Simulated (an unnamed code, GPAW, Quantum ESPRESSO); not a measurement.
# The valence band of MgTe as photoemission sees it, part 5 of 7

Wanted: projected DOS of MgTe, weighted into photoemission and X-ray emission spectra, at several levels of theory.

unnamed code, Quantum ESPRESSO 7.5 and GPAW 26.7.0; DFT, PBE, plane-wave PAW, default files, scalar-relativistic (the session's first sound run).

So far. Step 4 (With LDA): At this level the gap is 2.32 eV on the path. Step 6 (Quantum ESPRESSO: self-consistent run): At this level the gap is 2.56 eV on the k-mesh of the self-consistent run, which can miss the band edges.

**8. Projected DOS and spectra**

Level of this step: DFT, PBE, plane waves, ultrasoft GBRV pseudopotentials, scalar-relativistic (Quantum ESPRESSO).

projwfc.x splits the states by atom and shell, which the spectra need, since each shell has its own cross section.

projwfc.in reads:

```
&projwfc
  prefix = 'pes'
  outdir = './tmp'
  filpdos = 'pes'
  ngauss = 0
  degauss = 0.00735
  DeltaE = 0.05
  Emin = -24.27
  Emax = 15.73
/
```

Run with:

```
OMP_NUM_THREADS=1 mpirun -n 2 projwfc.x -nk 2 -in projwfc.in > projwfc.out
```

The program printed:

```text
[banner, memory and clock lines left out]
Program PROJWFC v.7.5 starts

          URL

     ./tmp/pes.save/

     IMPORTANT: XC functional enforced from input :
     Exchange-correlation= PBE
                           (   1   4   3   4   0   0   0)
     Any further DFT definition will be discarded
     Please, verify this is what you really want

     G-vector sticks info

     Gaussian broadening (read from input): ngauss,degauss=   0    0.007350

     Calling projwave ....

  Problem Sizes
  natomwfc =           18
  nbnd     =           28
  nkstot   =           76
  npwx     =         3761
  nkb      =           64

     Atomic states used for projection
     (read from pseudopotential files):

     state #   1: atom   1 (Te ), wfc  1 (l=0 m= 1)
     state #   2: atom   1 (Te ), wfc  2 (l=1 m= 1)
     state #   3: atom   1 (Te ), wfc  2 (l=1 m= 2)
     state #   4: atom   1 (Te ), wfc  2 (l=1 m= 3)
     state #   5: atom   2 (Te ), wfc  1 (l=0 m= 1)
     state #   6: atom   2 (Te ), wfc  2 (l=1 m= 1)
     state #   7: atom   2 (Te ), wfc  2 (l=1 m= 2)
     state #   8: atom   2 (Te ), wfc  2 (l=1 m= 3)
     state #   9: atom   3 (Mg ), wfc  1 (l=0 m= 1)
     state #  10: atom   3 (Mg ), wfc  2 (l=1 m= 1)
     state #  11: atom   3 (Mg ), wfc  2 (l=1 m= 2)
     state #  12: atom   3 (Mg ), wfc  2 (l=1 m= 3)
     state #  13: atom   3 (Mg ), wfc  3 (l=0 m= 1)
     state #  14: atom   4 (Mg ), wfc  1 (l=0 m= 1)
     state #  15: atom   4 (Mg ), wfc  2 (l=1 m= 1)
     state #  16: atom   4 (Mg ), wfc  2 (l=1 m= 2)
     state #  17: atom   4 (Mg ), wfc  2 (l=1 m= 3)
     state #  18: atom   4 (Mg ), wfc  3 (l=0 m= 1)

 k =   0.0000000000  0.0000000000  0.0000000000
==== e(   1) =   -71.83585 eV ====
     psi = 0.499*[#   9]+0.499*[#  14]
    |psi|^2 = 1.000
==== e(   2) =   -71.83584 eV ====
     psi = 0.498*[#   9]+0.498*[#  14]+0.002*[#   2]+0.002*[#   6]
    |psi|^2 = 1.000
==== e(   3) =   -38.60939 eV ====
     psi = 0.499*[#  10]+0.499*[#  15]
    |psi|^2 = 1.000
==== e(   4) =   -38.60884 eV ====
     psi = 0.500*[#  10]+0.500*[#  15]
    |psi|^2 = 1.000
==== e(   5) =   -38.60455 eV ====
     psi = 0.250*[#  11]+0.250*[#  12]+0.250*[#  16]+0.250*[#  17]
    |psi|^2 = 1.000
==== e(   6) =   -38.60455 eV ====
     psi = 0.250*[#  11]+0.250*[#  12]+0.250*[#  16]+0.250*[#  17]
    |psi|^2 = 1.000
==== e(   7) =   -38.60446 eV ====
     psi = 0.250*[#  11]+0.250*[#  12]+0.250*[#  16]+0.250*[#  17]
    |psi|^2 = 1.000
==== e(   8) =   -38.60446 eV ====
     psi = 0.250*[#  11]+0.250*[#  12]+0.250*[#  16]+0.250*[#  17]
    |psi|^2 = 1.000
==== e(   9) =    -7.14342 eV ====
     psi = 0.344*[#   1]+0.344*[#   5]+0.154*[#  13]+0.154*[#  18]
    |psi|^2 = 0.999
==== e(  10) =    -6.48775 eV ====
     psi = 0.448*[#   1]+0.448*[#   5]+0.050*[#  13]+0.050*[#  18]
    |psi|^2 = 0.997
==== e(  11) =    -0.09581 eV ====
     psi = 0.407*[#   2]+0.407*[#   6]+0.083*[#  13]+0.083*[#  18]+0.005*[#   1]
          +0.005*[#   5]+0.001*[#   9]+0.001*[#  14]
    |psi|^2 = 0.990
==== e(  12) =     2.65679 eV ====
     psi = 0.242*[#   3]+0.242*[#   4]+0.242*[#   7]+0.242*[#   8]
    |psi|^2 = 0.969
==== e(  13) =     2.65679 eV ====
     psi = 0.242*[#   3]+0.242*[#   4]+0.242*[#   7]+0.242*[#   8]
    |psi|^2 = 0.969
==== e(  14) =     3.15969 eV ====
     psi = 0.246*[#   3]+0.246*[#   4]+0.246*[#   7]+0.246*[#   8]
    |psi|^2 = 0.985
==== e(  15) =     3.15969 eV ====
     psi = 0.246*[#   3]+0.246*[#   4]+0.246*[#   7]+0.246*[#   8]
    |psi|^2 = 0.985
==== e(  16) =     3.31310 eV ====
     psi = 0.491*[#   2]+0.491*[#   6]
    |psi|^2 = 0.982
[...]
psi = 0.343*[#  13]+0.343*[#  18]+0.151*[#   1]+0.151*[#   5]
[...]
psi = 0.304*[#  13]+0.304*[#  18]+0.064*[#   2]+0.064*[#   6]+0.040*[#   1]
          +0.040*[#   5]
[...]
psi = 0.005*[#   2]+0.005*[#   6]
[...]
psi = 0.005*[#   3]+0.005*[#   4]+0.005*[#   7]+0.005*[#   8]
[...]
psi = 0.005*[#   3]+0.005*[#   4]+0.005*[#   7]+0.005*[#   8]
[...]
psi = 0.044*[#  13]+0.044*[#  18]+0.015*[#   2]+0.015*[#   6]+0.004*[#   1]
          +0.004*[#   5]
[...]
k =   0.0000000000  0.0000000000  0.1027739882
[...]
psi = 0.499*[#   9]+0.499*[#  14]
[...]
psi = 0.498*[#   9]+0.498*[#  14]+0.002*[#   2]+0.002*[#   6]
[...]
psi = 0.499*[#  10]+0.499*[#  15]
[...]
psi = 0.500*[#  10]+0.500*[#  15]
[...]
psi = 0.250*[#  11]+0.250*[#  12]+0.250*[#  16]+0.250*[#  17]
[...]
psi = 0.438*[#   1]+0.438*[#   5]+0.059*[#  13]+0.059*[#  18]+0.002*[#   2]
          +0.002*[#   6]
[...]
psi = 0.404*[#   2]+0.404*[#   6]+0.079*[#  13]+0.079*[#  18]+0.010*[#   1]
          +0.010*[#   5]+0.001*[#   9]+0.001*[#  14]
[...]
psi = 0.442*[#   2]+0.442*[#   6]+0.029*[#  13]+0.029*[#  18]+0.019*[#   1]
          +0.019*[#   5]
[...]
psi = 0.318*[#  13]+0.318*[#  18]+0.128*[#   1]+0.128*[#   5]+0.043*[#   2]
          +0.043*[#   6]
[...]
psi = 0.290*[#  13]+0.290*[#  18]+0.062*[#   2]+0.062*[#   6]+0.043*[#   1]
          +0.043*[#   5]
[...]
psi = 0.051*[#  13]+0.051*[#  18]+0.018*[#   2]+0.018*[#   6]+0.005*[#   1]
          +0.005*[#   5]
[...]
k =   0.0000000000  0.0000000000  0.2055479764
[...]
psi = 0.499*[#   9]+0.499*[#  14]
[...]
psi = 0.500*[#  10]+0.500*[#  15]
[...]
psi = 0.500*[#  10]+0.500*[#  15]
[...]
psi = 0.363*[#   1]+0.363*[#   5]+0.134*[#  13]+0.134*[#  18]+0.002*[#   2]
          +0.002*[#   6]
[...]
psi = 0.413*[#   1]+0.413*[#   5]+0.083*[#  13]+0.083*[#  18]+0.003*[#   2]
          +0.003*[#   6]
[...]
psi = 0.398*[#   2]+0.398*[#   6]+0.071*[#  13]+0.071*[#  18]+0.023*[#   1]
          +0.023*[#   5]
[...]
psi = 0.403*[#   2]+0.403*[#   6]+0.052*[#  13]+0.052*[#  18]+0.033*[#   1]
          +0.033*[#   5]
[...]
psi = 0.259*[#  13]+0.259*[#  18]+0.057*[#   2]+0.057*[#   6]+0.050*[#   1]
          +0.050*[#   5]
[...]
psi = 0.284*[#  13]+0.284*[#  18]+0.093*[#   1]+0.093*[#   5]+0.062*[#   2]
          +0.062*[#   6]
[...]
psi = 0.026*[#   2]+0.026*[#   6]+0.026*[#  13]+0.026*[#  18]+0.006*[#   1]
          +0.006*[#   5]
[...]
+0.015*[#   6]+0.010*[#  13]+0.010*[#  18]+0.002*[#   1]+0.002*[#   5]

[...]
+0.072*[#   6]+0.001*[#  13]+0.001*[#  18]
[...]
+0.043*[#   5]+0.010*[#   3]+0.010*[#   4]+0.010*[#   7]+0.010*[#   8]

[...]
+0.055*[#   6]+0.009*[#   3]+0.009*[#   4]+0.009*[#   7]+0.009*[#   8]

[...]
+0.003*[#   4]+0.003*[#   7]+0.003*[#   8]
[...]
+0.003*[#   4]+0.003*[#   7]+0.003*[#   8]+0.002*[#   1]+0.002*[#   5]

[...]
+0.009*[#   5]+0.001*[#   3]+0.001*[#   4]+0.001*[#   7]+0.001*[#   8]

[...]
k =   0.0000000000  0.0962250449 -0.3083219645
[...]
k =   0.0000000000  0.1924500897  0.0000000000
[...]
+0.036*[#   4]+0.036*[#   7]+0.036*[#   8]
[...]
k =   0.0000000000  0.1924500897  0.1027739882
[...]
+0.002*[#   4]+0.002*[#   7]+0.002*[#   8]
[...]
k =   0.0000000000  0.1924500897  0.2055479764
[...]
+0.121*[#   8]+0.001*[#  13]+0.001*[#  18]
[...]
k =   0.0000000000  0.1924500897 -0.3083219645
[...]
+0.125*[#   6]+0.006*[#  13]+0.006*[#  18]
[...]
+0.125*[#   6]+0.006*[#  13]+0.006*[#  18]
[...]
k =   0.0000000000  0.2886751346  0.0000000000
[...]
+0.001*[#   4]+0.001*[#   7]+0.001*[#   8]
[...]
+0.001*[#   8]+0.001*[#  13]+0.001*[#  18]
[...]
+0.001*[#   4]+0.001*[#   7]+0.001*[#   8]
[...]
k =   0.0000000000  0.2886751346  0.1027739882
[...]
k =   0.0000000000  0.2886751346  0.2055479764
[...]
k =   0.0000000000  0.2886751346 -0.3083219645
[...]
+0.001*[#   9]+0.001*[#  14]
[...]
+0.001*[#   9]+0.001*[#  14]
[...]
+0.001*[#   9]+0.001*[#  14]
[...]
+0.001*[#   9]+0.001*[#  14]
[...]
+0.001*[#   9]+0.001*[#  14]
[...]
+0.001*[#   9]+0.001*[#  14]
[...]
k =   0.0000000000  0.4811252243  0.0000000000
[...]
+0.001*[#   9]+0.001*[#  14]
[...]
+0.001*[#   9]+0.001*[#  14]
[...]
k =   0.0000000000  0.4811252243  0.1027739882
[...]
+0.001*[#   9]+0.001*[#  14]
[...]
+0.001*[#   9]+0.001*[#  14]
[...]
k =   0.0000000000  0.4811252243  0.2055479764
[...]
+0.001*[#   9]+0.001*[#  14]
[...]
+0.001*[#   9]+0.001*[#  14]
[...]
k =   0.0000000000  0.4811252243 -0.3083219645
[...]
[... cut ...]
[...]
+0.001*[#   9]+0.001*[#  14]
[...]
k =   0.1666666667  0.4811252243  0.0000000000
[...]
psi = 0.500*[#  10]+0.500*[#  15]
[...]
psi = 0.496*[#   1]+0.496*[#   5]
[...]
+0.001*[#   9]+0.001*[#  14]
[...]
+0.001*[#   9]+0.001*[#  14]
[...]
+0.001*[#   9]+0.001*[#  14]
[...]
k =   0.1666666667  0.4811252243  0.1027739882
[...]
psi = 0.499*[#  10]+0.499*[#  15]
[...]
psi = 0.499*[#  10]+0.499*[#  15]
[...]
+0.001*[#   9]+0.001*[#  14]
[...]
+0.001*[#   9]+0.001*[#  14]
[...]
+0.039*[#   8]+0.005*[#  13]+0.005*[#  18]
[...]
+0.008*[#   8]+0.006*[#   2]+0.006*[#   6]
[...]
+0.002*[#   8]+0.001*[#   2]+0.001*[#   6]
[...]
+0.003*[#   8]+0.003*[#   2]+0.003*[#   6]
[...]
+0.003*[#   8]
[...]
k =   0.1666666667  0.4811252243  0.2055479764
[...]
+0.001*[#   8]
[...]
+0.001*[#   8]
[...]
psi = 0.499*[#  10]+0.499*[#  15]
[...]
psi = 0.499*[#  10]+0.499*[#  15]
[...]
psi = 0.460*[#   1]+0.460*[#   5]+0.036*[#  13]+0.036*[#  18]
[...]
psi = 0.486*[#   1]+0.486*[#   5]+0.010*[#  13]+0.010*[#  18]
[...]
+0.001*[#   9]+0.001*[#  14]
[...]
+0.001*[#   9]+0.001*[#  14]
[...]
+0.058*[#   6]+0.013*[#  13]+0.013*[#  18]
[...]
+0.087*[#   6]+0.006*[#  13]+0.006*[#  18]
[...]
+0.058*[#   8]
[...]
+0.022*[#   4]+0.022*[#   7]+0.022*[#   8]+0.005*[#   1]+0.005*[#   5]

[...]
+0.015*[#   8]+0.007*[#   2]+0.007*[#   6]+0.001*[#   1]+0.001*[#   5]

[...]
+0.015*[#   4]+0.015*[#   7]+0.015*[#   8]+0.004*[#   1]+0.004*[#   5]

[...]
+0.010*[#   8]+0.003*[#   1]+0.003*[#   5]+0.003*[#   2]+0.003*[#   6]

[...]
+0.010*[#   8]+0.006*[#   2]+0.006*[#   6]+0.002*[#   1]+0.002*[#   5]

[...]
+0.006*[#   8]+0.003*[#   2]+0.003*[#   6]
[...]
psi = 0.072*[#  13]+0.072*[#  18]+0.015*[#   3]+0.015*[#   4]+0.015*[#   7]
          +0.015*[#   8]+0.006*[#   2]+0.006*[#   6]+0.004*[#   1]+0.004*[#   5]

[...]
psi = 0.012*[#  13]+0.012*[#  18]+0.006*[#   2]+0.006*[#   6]+0.001*[#   3]
          +0.001*[#   4]+0.001*[#   7]+0.001*[#   8]+0.001*[#   1]+0.001*[#   5]

[...]
psi = 0.035*[#  13]+0.035*[#  18]+0.006*[#   2]+0.006*[#   6]+0.005*[#   3]
          +0.005*[#   4]+0.005*[#   7]+0.005*[#   8]
[...]
psi = 0.005*[#  13]+0.005*[#  18]+0.002*[#   3]+0.002*[#   4]+0.002*[#   7]
          +0.002*[#   8]
[...]
psi = 0.005*[#  13]+0.005*[#  18]+0.002*[#   3]+0.002*[#   4]+0.002*[#   7]
          +0.002*[#   8]
[...]
k =   0.1666666667  0.4811252243 -0.3083219645
[...]
psi = 0.497*[#   9]+0.497*[#  14]+0.001*[#   3]+0.001*[#   4]+0.001*[#   7]
          +0.001*[#   8]
[...]
psi = 0.497*[#   9]+0.497*[#  14]+0.001*[#   3]+0.001*[#   4]+0.001*[#   7]
          +0.001*[#   8]
[...]
psi = 0.499*[#  10]+0.499*[#  15]
[...]
psi = 0.499*[#  10]+0.499*[#  15]
    |psi|^2 = 1.000
==== e(   5) =   -38.60491 eV ====
     psi = 0.249*[#  11]+0.249*[#  12]+0.249*[#  16]+0.249*[#  17]
    |psi|^2 = 1.000
==== e(   6) =   -38.60491 eV ====
     psi = 0.249*[#  11]+0.249*[#  12]+0.249*[#  16]+0.249*[#  17]
    |psi|^2 = 1.000
==== e(   7) =   -38.60467 eV ====
     psi = 0.250*[#  11]+0.250*[#  12]+0.250*[#  16]+0.250*[#  17]
    |psi|^2 = 1.000
==== e(   8) =   -38.60467 eV ====
     psi = 0.250*[#  11]+0.250*[#  12]+0.250*[#  16]+0.250*[#  17]
    |psi|^2 = 1.000
==== e(   9) =    -6.38880 eV ====
     psi = 0.474*[#   1]+0.474*[#   5]+0.023*[#  13]+0.023*[#  18]
    |psi|^2 = 0.996
==== e(  10) =    -6.38880 eV ====
     psi = 0.474*[#   1]+0.474*[#   5]+0.023*[#  13]+0.023*[#  18]
    |psi|^2 = 0.996
==== e(  11) =     0.09157 eV ====
     psi = 0.140*[#   3]+0.140*[#   4]+0.140*[#   7]+0.140*[#   8]+0.128*[#  13]
          +0.128*[#  18]+0.080*[#   2]+0.080*[#   6]+0.007*[#   1]+0.007*[#   5]
          +0.001*[#   9]+0.001*[#  14]
    |psi|^2 = 0.993
==== e(  12) =     0.09157 eV ====
     psi = 0.140*
```

This step gave:

- gap from the DOS mesh: 2.556 eV
- share of occupied states in no projected shell: 0.0188 of the occupied states in the window

This run's widths, added to any smearing of the DOS itself: Gaussian 0.35 eV, Lorentzian 0.1 eV plus 0.03 an eV of depth. The intensity by binding energy, zero at the valence-band maximum; values in % of the maximum within 13 eV:

```csv
binding energy (eV),21.2 eV,100 eV,250 eV,1486.7 eV,5414.7 eV
-1,0.935,0.405,0.694,1.00,0.711
0,11.9,3.93,7.78,11.9,8.26
1,93.7,31.7,61.6,93.9,65.0
2,46.8,19.4,33.6,48.6,33.7
3,52.5,35.0,46.9,58.1,39.5
4,2.56,1.74,2.36,2.95,2.07
5,0.655,0.646,0.814,0.974,0.762
6,0.332,0.633,0.718,0.791,0.695
7,0.213,0.960,1.01,1.04,0.997
8,0.172,2.19,2.23,2.20,2.22
9,0.311,13.0,13.0,12.7,13.1
10,1.64,78.6,78.0,75.0,76.8
11,0.180,5.70,5.64,5.40,5.49
12,-,1.48,1.48,1.44,1.46
```

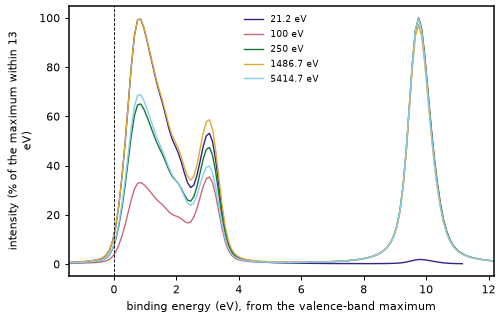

Intensity, plotted against binding energy.

Spectra as before, but with a recipe of its own (widths, and in some runs the light), which changes peak heights and what is resolved: Gaussian 0.35 eV, Lorentzian 0.1 eV plus 0.03 times the binding energy, linear light, analyser at 30°, Fermi edge at 77 K; some photon energies differ too.

(Part 5 of 7 ends here.)

[Logs are printed without paths, hosts, clocks, repeated set-up lines and the standing remarks that a program may print on its own settings, such as how far it seeks lower states.]

[Hosts, paths, dates, database ids (printed as entryN), source tags and the programs' standing remarks are cut or masked in the printed files.]

[Maps of the electrostatic potential energy from the unnamed code leave out the sawtooth potential of an applied field or a dipole correction, so their vacuum need not be flat; work functions include it.]

[Peak lists hold at most the 14 tallest peaks of each spectrum; further lines can be left out.]
